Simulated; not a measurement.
## Run report: C, single-point calculation

System: C (Fd-3m, 2 atoms in the cell).
Method: DFT r2SCAN, scalar-relativistic, plane waves, PAW; levels and slopes on a dense k mesh at the converged density, no spin polarisation.

The structure derives from an entry of the Crystallography Open Database. Figures and captions count atoms from 1; the log counts them from 0 in places.

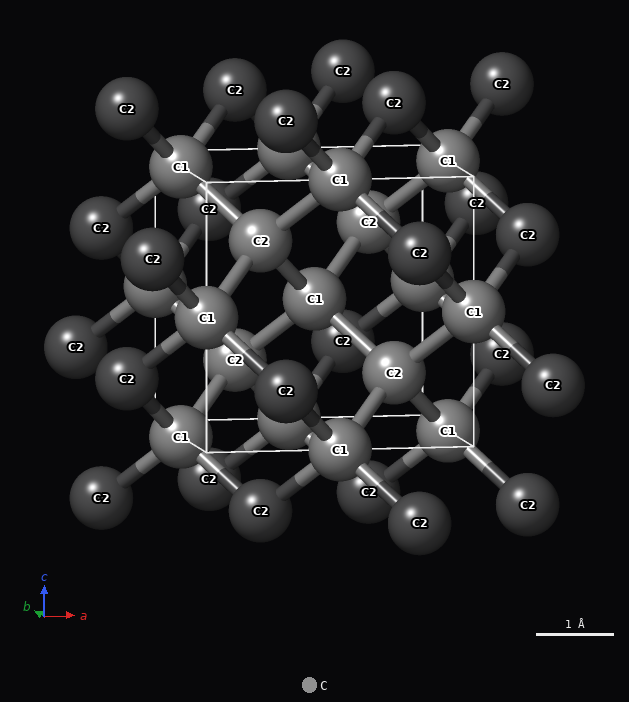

Figure 1. The structure (ball-and-stick view of the cell 4 times as large as that of the calculation, set on its symmetry axes, seen slightly off an axis; neighbours outside the cell are drawn fainter; atoms are numbered from 1 in the order of the input).

**Input**
```yaml
crystal:
  lattice:
    - [0.0, 1.78337, 1.78337]
    - [1.78337, 0.0, 1.78337]
    - [1.78337, 1.78337, 0.0]
  atoms:
    - { symbol: C, position: [0.5, 0.5, 0.5] }
    - { symbol: C, position: [0.75, 0.75, 0.75] }
basis:
  ecutwfc: 500
kpoints:
  mp_grid: { grid: [18, 18, 18] }
hamiltonian:
  xc: r2scan
scf:
  occupations: { method: gaussian, width: 0.05 }
output:
  forces: true
  eigenvalues: true
  eigenstates:
    nscf_kmesh: { grid: [34, 34, 34] }
    top_band: c6
    de_dk: true
    localisation: false
  stress: true
checkpoint:
  write: ck
  compress: false
  write_wavefunctions: false
  write_every: 100000
```

Machine: 1 thread of Intel Xeon @ 2.50GHz (Skylake/Cascade Lake), 128 GiB of memory available, shared host.

Launch command:
```bash
dft run input.yaml --threads 1 --pin off --max-ram 3072MiB --backend cpu --events-out ev --progress --plain --runs-dir out
```

**Output**
```
band count auto-derived: 10 (N_el = 8.0; filled up to band 4; 8 without output.topological_invariants, output.pair_interaction, output.eigenstates.de_dk, output.active_space.bands or, under a hybrid functional, output.transmission)
Engine: dft, x86_64-unknown-linux-gnu
Pseudopotentials: kind: paw
Pseudopotential: C, paw, valence charge 4, recommended cutoff 500 eV (meta_gga), C.paw
Functional definition: r2SCAN
  parameter k0 = 0.174
  parameter k1 = 0.065
  parameter a1 = 4.9479
  exchange = r2scan_x(k0 = k0, k1 = k1, a1 = a1)
  correlation = r2scan_c
Crystal: 2 atoms, lattice volume = 11.344 Å³
Basis set: ecut = 500 eV, 283 PW (Γ), exchange–correlation on 80×80×80 points (64 copies of the dense FFT grid, shifted against one another)
Bands: 10, of which v1, the nominal top of the filled ones, is band 4 counted from 1 (3 counted from 0)
Symmetry: 48 space group operations
Space group: Fd-3m (ITA 227), of the structure as read, at distance tolerance 2.2e-5 Å
k-points: 195 of 5832
Non-local potential: C, projectors of the file, l = 0: 2, l = 1: 2, l = 2: 1
PAW form: soft (Blöchl's): semilocal exchange-correlation on the pseudo side does not see the compensation charge
PAW frozen core: C, regenerated for the run's functional (the file was generated under x = pbe(κ = 0.804, μ = 0.2195149727645171), c = pbe(β = 0.06672455060314922))
PAW one-centre angular grid: C, 302 points (default); XC on 239 of its mesh's 2573 points in the sphere
Initial density: superposition of atomic densities (neutral atoms: chi_scale 0, normalization atom), corrected by the library's trained network
Initial wavefunctions: pseudopotential atomic-orbital guess
Functional: x = r2scan, c = r2scan; τ floored in thin density (d = 2e-4 eV/Å³)
SCF iter   1: F=—  HF=-503.055312 eV  |F-HF|=—  |Δ(HF+E_count)|=         —  Δρ=8.86e-3  dr2=2.40e-3  dr2_τ=3.81e-1  ethr=1.77e-3  ⟨swp⟩=5.3  Hψ=12280  notcnv=0  defer=46
preconditioner: auto → none  [insulator: Δε(μ)=4.311 eV  Ē_g=24.579 eV  σ=0.050 eV  W_gap=1.00  n_scr=0 (ndim 8)  ℏωp=31.2 eV  f_vac=0.000  D(μ)=0.00/eV (n_scr^D=0)  ε∞_Penn≈2.6]
SCF iter   2: F=—  HF=-503.111008 eV  |F-HF|=—  |Δ(HF+E_count)|=   5.57e-2  Δρ=5.56e-3  dr2=9.69e-4  dr2_τ=5.81e-5  ethr=3.00e-5  ⟨swp⟩=2.0  Hψ=5098  notcnv=0  defer=364
SCF iter   3: F=—  HF=-503.111036 eV  |F-HF|=—  |Δ(HF+E_count)|=   2.78e-5  Δρ=1.79e-3  dr2=1.08e-4  dr2_τ=1.52e-5  ethr=1.21e-5  ⟨swp⟩=2.0  Hψ=2252  notcnv=0  defer=364
SCF iter   4: F=—  HF=-503.111069 eV  |F-HF|=—  |Δ(HF+E_count)|=   3.39e-5  Δρ=3.56e-4  dr2=4.25e-6  dr2_τ=2.84e-7  ethr=1.35e-6  ⟨swp⟩=1.3  Hψ=1756  notcnv=0  defer=364
SCF iter   5: F=—  HF=-503.111071 eV  |F-HF|=—  |Δ(HF+E_count)|=   1.70e-6  Δρ=8.46e-5  dr2=2.43e-7  dr2_τ=2.82e-8  ethr=5.31e-8  ⟨swp⟩=1.6  Hψ=1913  notcnv=0  defer=364
SCF iter   6: F=—  HF=-503.111072 eV  |F-HF|=—  |Δ(HF+E_count)|=   4.06e-7  Δρ=4.21e-6  dr2=5.63e-10  dr2_τ=8.98e-11  ethr=3.04e-9  ⟨swp⟩=2.2  Hψ=2358  notcnv=0  defer=364
SCF iter   7: F=-503.111072 eV  HF=-503.111072 eV  |F-HF|=3.87e-12  |Δ(HF+E_count)|=  5.60e-10  Δρ=4.11e-7  dr2=5.45e-12  dr2_τ=9.15e-13  ethr=1.00e-12  ⟨swp⟩=8.5  Hψ=10864  notcnv=0
SCF 1 converged in 7 iterations: F = -503.111072 eV  dr2 = 5.45e-12
  greatest PAW one-centre occupation: 0.658 electrons in one spin orbital (limit 2), on the C atom at site 1 (counted from 0), in its partial waves of l = 0
```

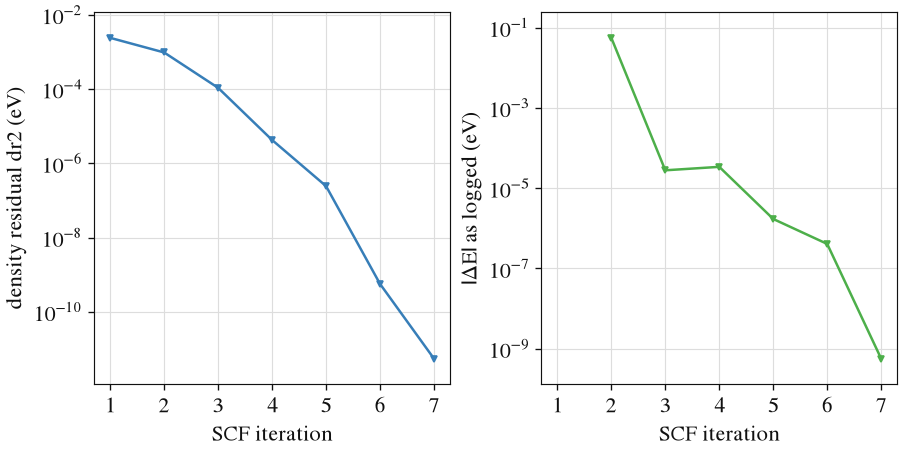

Figure 2. Convergence of the self-consistent field: density residual dr2 and size of the energy change against the SCF iteration. The residual falls at every step.

```
NSCF: frozen V_eff on 1059 k-points
SCF converged after 7 iterations
Free energy (F): -503.111072 eV
Harris-Foulkes:  -503.111072 eV  (|F-HF|=3.87e-12)
Internal energy: -503.111072 eV  (E = F + TS)
E sigma→0 (E₀):  -503.111072 eV
Fermi energy:    15.473924 eV
--- Per-component energies (eV) ---
  E_band       = 30.266397
  E_kinetic    = 184.135106
  E_local      = -121.136893  (includes V_loc(G=0)·N_el)
  E_nonlocal   = 52.519100
  E_hartree    = 26.677948
  E_xc         = -95.860598
  E_vxc        = -132.463471  (∫ρ·V_xc dr)
  E_paw        = -201.434831  (= ΣΔE_a)
  E_vpaw       = -13.133668  (= ΣTr[D̂ρ^β])
  E_aug_tail   = 0.000008  (compensation charges beyond the density's cutoff)
  E_vtau       = 6.990328  (kinetic-family band-sum trace: ∫τ·v_τ [+ j·A + Jᵃ·Aᵃ] dr)
  E_ewald      = -347.961363
  E_core_change = -0.049547  (= ΣΔE_core)
  E_smearing   = -0.000000  (= −TS)
  E_closure    = -0.000000  (closes the sum)
  Σ components = -503.111072   (vs F -503.111072, Δ=0.00e0)
--- Forces (eV/Å), atoms counted from 1 ---
  atom   1  C     -0.00000000    -0.00000000    -0.00000000
  atom   2  C     -0.00000000    -0.00000000     0.00000000
  max |Σ_I F_I| component: 1.48e-16 eV/Å
--- Stress (GPa, compression-positive) ---
       -2.420948      -0.000000       0.000000
       -0.000000      -2.420948      -0.000000
        0.000000       0.000000      -2.420948
  P = ⅓ Tr σ = -2.4209 GPa (-24.209 kbar)
--- Band table (eV; the first three rows and the last of 195) ---
  k-point 0: bands = ["-9.3844", "13.2884", "13.2884", "13.2884", "19.1685", "19.1685", "19.1685", "27.0618", "33.6428", "40.6194"]
  k-point 1: bands = ["-9.2952", "12.6570", "13.1276", "13.1276", "19.3789", "19.3789", "19.5531", "27.1540", "33.8035", "39.3380"]
  k-point 2: bands = ["-9.0279", "11.1587", "12.7196", "12.7196", "19.9176", "19.9176", "20.3266", "27.4287", "34.2220", "37.9216"]
  k-point 194: bands = ["0.4612", "0.4612", "4.6544", "4.6544", "23.9792", "23.9792", "26.7698", "26.7698", "35.9177", "35.9177"]
--- Fermi surface from the table of eigenstates not read: on its mesh, or on one of the eight of every second point, the electrons fill whole bands (an insulator's do; a metal wants a denser output.eigenstates.nscf_kmesh) ---
```

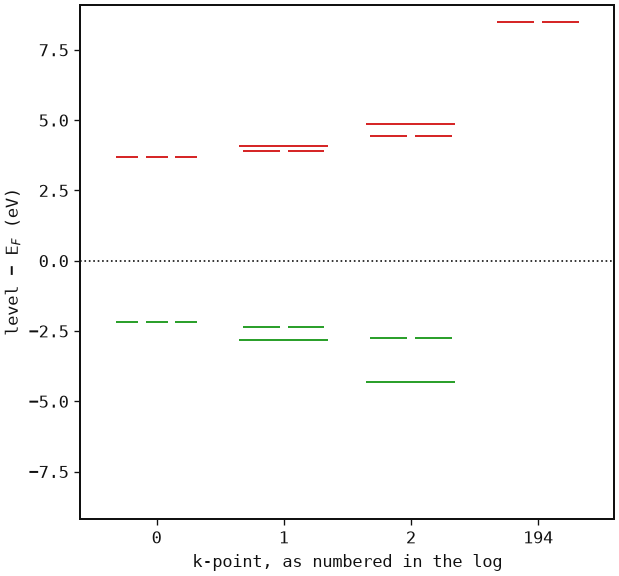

Figure 3. Kohn–Sham levels near the Fermi level (dotted) at the few k-points that the log prints; levels within 0.02 eV of each other stand side by side. Among these points the highest filled and lowest empty levels are 5.88 eV apart; the gap on the full mesh, 4.37 eV, has an edge at a point that isn't printed.

**Results in brief**

```json
{"quantity": "outcome", "value": "converged"}
{"quantity": "space group (tolerance 0.01 Å)", "value": "Fd-3m (227)"}
{"quantity": "electrons treated", "value": "8"}
{"quantity": "free energy", "value": "−503.1111 eV"}
{"quantity": "Fermi energy", "value": "15.474 eV"}
{"quantity": "gap on the k-point mesh", "value": "4.37 eV"}
{"quantity": "pressure", "value": "−2.42 GPa"}
{"quantity": "largest force (length of the vector)", "value": "under 0.001 eV/Å"}
{"quantity": "wall time", "value": "13 s"}
{"quantity": "peak memory", "value": "0.4 GiB"}
```
